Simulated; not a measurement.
## Si: single-point calculation (part 1 of 2)

The run: single-point calculation of Si (defect cell, 53 atoms in the cell). Method and program: DFT PBE, scalar-relativistic, plane waves, PAW, spin-polarised.

The structure derives from an entry of the Crystallography Open Database. Figures and captions count atoms from 1; the log counts them from 0 in places.

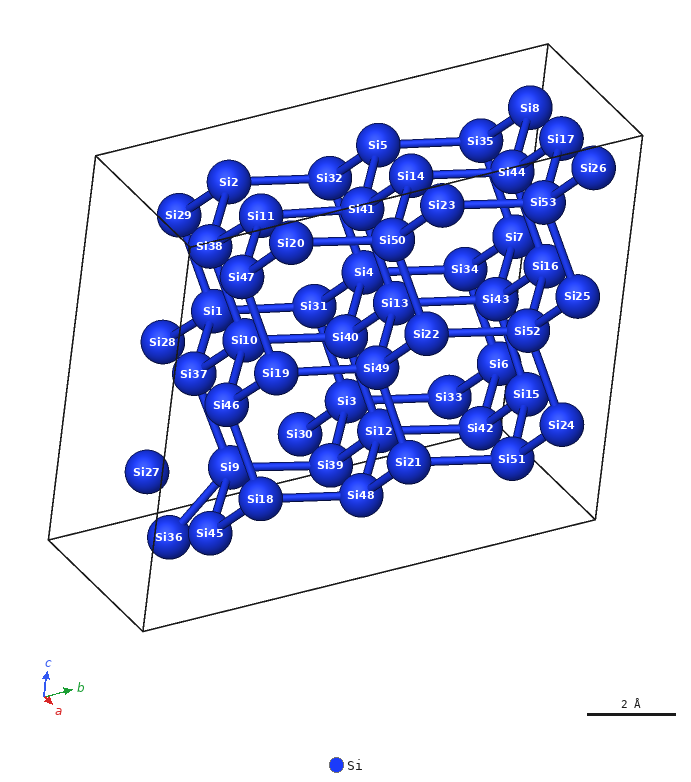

Fig. 1: The structure as given in the input (ball-and-stick view of the cell of the calculation, seen slightly off an axis; atoms are numbered from 1 in the order of the input).

Key numbers:

- outcome: converged
- electrons treated: 212
- free energy: −33679.8387 eV
- Fermi energy: 6.453 eV
- gap on the k-point mesh: 0.71 eV
- net moment of the cell: 0.00 μB
- integrated absolute moment: 0.00 μB
- largest force (length of the vector): 0.031 eV/Å
- hardware: 4 threads of Arm Neoverse N1, 98 GiB of memory available, shared host
- wall time: 28 s (CPU time 1.7 min)
- peak memory: 1.9 GiB

Remarks:

The program warns: the state was not tested for a lower one. The k-point mesh is coarse for a cell of this size, so the results may not be converged.

The input:
```yaml
crystal:
  lattice:
    - [0.0, 8.14068, 8.14068]
    - [8.14068, 0.0, 8.14068]
    - [8.14068, 8.14068, 0.0]
  atoms:
    - { symbol: Si, position: [0.2489574886, 0.2516896596, 0.5818927019] }
    - { symbol: Si, position: [0.2491700609, 0.2512850045, 0.918048095] }
    - { symbol: Si, position: [0.2489500079, 0.5817478643, 0.251840963] }
    - { symbol: Si, position: [0.2458762925, 0.5847927847, 0.5848137837] }
    - { symbol: Si, position: [0.2491177608, 0.5814710612, 0.9178382697] }
    - { symbol: Si, position: [0.2491150964, 0.9178129562, 0.2513997194] }
    - { symbol: Si, position: [0.2490701513, 0.9175964447, 0.5818111686] }
    - { symbol: Si, position: [0.2480745609, 0.9174489063, 0.9174351538] }
    - { symbol: Si, position: [0.5828114734, 0.2537790711, 0.2538957699] }
    - { symbol: Si, position: [0.5795822001, 0.2517605466, 0.5843814173] }
    - { symbol: Si, position: [0.5841032682, 0.2532363633, 0.9094347158] }
    - { symbol: Si, position: [0.5795168623, 0.5842898908, 0.2519300996] }
    - { symbol: Si, position: [0.5796517253, 0.5843735453, 0.5844600527] }
    - { symbol: Si, position: [0.5822783919, 0.5845086228, 0.9165642222] }
    - { symbol: Si, position: [0.5840558221, 0.9092600665, 0.2534092281] }
    - { symbol: Si, position: [0.5822415811, 0.9164398939, 0.5846693474] }
    - { symbol: Si, position: [0.5820681251, 0.9166522485, 0.9167725608] }
    - { symbol: Si, position: [0.9158209664, 0.2517414779, 0.2518315876] }
    - { symbol: Si, position: [0.9162993227, 0.2520036792, 0.5792103175] }
    - { symbol: Si, position: [0.9126758634, 0.2502556112, 0.9182841748] }
    - { symbol: Si, position: [0.9162421627, 0.5792018946, 0.2520671302] }
    - { symbol: Si, position: [0.9132545959, 0.5841481133, 0.5842908903] }
    - { symbol: Si, position: [0.9137099419, 0.5840098644, 0.9182986809] }
    - { symbol: Si, position: [0.9126406319, 0.9182201609, 0.2503963504] }
    - { symbol: Si, position: [0.9136676268, 0.9181641269, 0.5841815021] }
    - { symbol: Si, position: [0.9129035346, 0.9184036348, 0.9183781406] }
    - { symbol: Si, position: [0.1611827157, 0.1669099868, 0.1671242247] }
    - { symbol: Si, position: [0.1615290803, 0.1666180355, 0.5053317481] }
    - { symbol: Si, position: [0.1622227418, 0.1678493326, 0.8350582235] }
    - { symbol: Si, position: [0.1614823418, 0.505075113, 0.1668792792] }
    - { symbol: Si, position: [0.162704658, 0.501331651, 0.5014678872] }
    - { symbol: Si, position: [0.1631514671, 0.5008890028, 0.8348329343] }
    - { symbol: Si, position: [0.1622013576, 0.8349393112, 0.1678424167] }
    - { symbol: Si, position: [0.1631033073, 0.8348026391, 0.5010044297] }
    - { symbol: Si, position: [0.1624187993, 0.8349513811, 0.8352284522] }
    - { symbol: Si, position: [0.6335469454, 0.1222726696, 0.1224667554] }
    - { symbol: Si, position: [0.4969934603, 0.166188531, 0.5029640901] }
    - { symbol: Si, position: [0.4972333112, 0.1663913725, 0.8339886655] }
    - { symbol: Si, position: [0.4969870323, 0.5028559213, 0.1663144264] }
    - { symbol: Si, position: [0.4955055222, 0.5015341857, 0.5017069156] }
    - { symbol: Si, position: [0.4971761235, 0.5023346771, 0.8340777364] }
    - { symbol: Si, position: [0.4971782477, 0.8338873693, 0.1665089452] }
    - { symbol: Si, position: [0.4971327972, 0.8339798791, 0.5024854765] }
    - { symbol: Si, position: [0.4979960812, 0.8339373848, 0.8340958761] }
    - { symbol: Si, position: [0.8301591181, 0.166747499, 0.1668069867] }
    - { symbol: Si, position: [0.8300148494, 0.1684021789, 0.5004689328] }
    - { symbol: Si, position: [0.831547336, 0.1670882188, 0.8340096219] }
    - { symbol: Si, position: [0.8299622022, 0.5003879289, 0.1685314093] }
    - { symbol: Si, position: [0.8300351365, 0.5006360436, 0.5006897731] }
    - { symbol: Si, position: [0.8320958397, 0.5004518689, 0.8338544281] }
    - { symbol: Si, position: [0.831492013, 0.8341602486, 0.1670471239] }
    - { symbol: Si, position: [0.832070489, 0.8337220161, 0.500593976] }
    - { symbol: Si, position: [0.8319244837, 0.8336860205, 0.8338510616] }
magnetization:
  spin_polarized: true
basis:
  ecutwfc: 420
  fft_grid_basis: typed
kpoints:
  mp_grid: { grid: [1, 1, 1] }
hamiltonian:
  xc: pbe
  pseudopotentials: { kind: paw }
scf:
  occupations: { method: gaussian, width: 0.05 }
  n_extra_bands: 19
output:
  forces: true
  stress: false
  eigenvalues: true
  bader: false
  write_density: false
  volumetric_format: npy
  populations: true
  band_densities:
    - { e_range: [-0.95, -0.34] }
    - { e_range: [0.34, 0.95] }
    - { e_range: [-0.38, -0.32] }
    - { e_range: [0.32, 0.48] }
    - { e_range: [-0.66, -0.58] }
    - { e_range: [0.63, 0.71] }
  dos:
    e_range: [-30, 8]
    de: 0.02
    method: { smearing: { sigma: 0.03, scheme: gaussian } }
    projected: { site_lists: { Si: [Si] } }
checkpoint:
  read: start.run
  write: ck
  compress: false
  write_wavefunctions: false
  write_every: 100000
```

Launch command:
```bash
dft run input.yaml --threads 4 --pin off --max-ram 10240MiB --backend cpu --events-out ev --progress --plain --runs-dir out
```

Log:
```
Warning: checkpoint.read: spin seed differs: saved e07841466457…, current bb842403ecc0…; the loaded state replaces the seed-built initial guess (but the starting_ns of a DFT+U solve that opens without the state's occupation matrices), so the run may converge into the producing seed's basin, or, where the symmetry group that follows from this deck's starting moments and starting_ns does not hold the saved magnetisation, lose that magnetisation at its first build. Where atoms have moved since the state was saved, this difference can also decide whether moments are moved with them. A self-consistent run of this deck without the state starts from its starting moments and, under a DFT+U term, its starting_ns
scf.n_extra_bands = 19 over 106 filled bands (N_el = 212.0): the run solves 125 bands
Engine: dft, aarch64-unknown-linux-gnu
Pseudopotentials: kind: paw
Pseudopotential: Si, paw, valence charge 4, recommended cutoff 420 eV (normal), Si.paw
Functional definition: PBE
  parameter kappa = 0.804
  parameter beta = 0.06672455060314922
  exchange = pbe_x(kappa = kappa, mu = beta*pi^2/3)
  correlation = pbe_c(beta = beta)
Crystal: 53 atoms, lattice volume = 1078.977 Å³
Basis set: ecut = 420 eV, 21187 PW (Γ), exchange–correlation on 160×160×160 points (8 copies of the dense FFT grid, shifted against one another)
Bands: 125, of which v1, the nominal top of the filled ones, is band 106 counted from 1 (105 counted from 0)
Symmetry: 1 space group operations
Space group: P1 (ITA 1), of the structure as read, at distance tolerance 1.0e-4 Å
k-points: 1
Non-local potential: Si, projectors of the file, l = 0: 2, l = 1: 2, l = 2: 2
PAW form: soft (Blöchl's): semilocal exchange-correlation on the pseudo side does not see the compensation charge
PAW one-centre angular grid: Si, 110 points (default); XC on 64 Gauss nodes
Initial density: read from a saved state, or passed on in memory by an earlier SCF of this step, an earlier step, the calling program or the single point that the run made first
Stability of the state it starts from, as read at its close in the collinear treatment: not read negative (Ritz values of 1 − χ₀K, real part plus size of imaginary part, from 0.72 to 0.77, by its mixing steps under no symmetry); its run was given moments
Initial wavefunctions: pseudopotential atomic-orbital guess
Functional: x = pbe(κ = 0.804, μ = 0.2195149727645171), c = pbe(β = 0.06672455060314922)
iter 1 solved again at ethr=1.96e-7 eV; its pass at ethr=3.10e-3 eV (dr2=4.16e-4 eV) is discarded
```
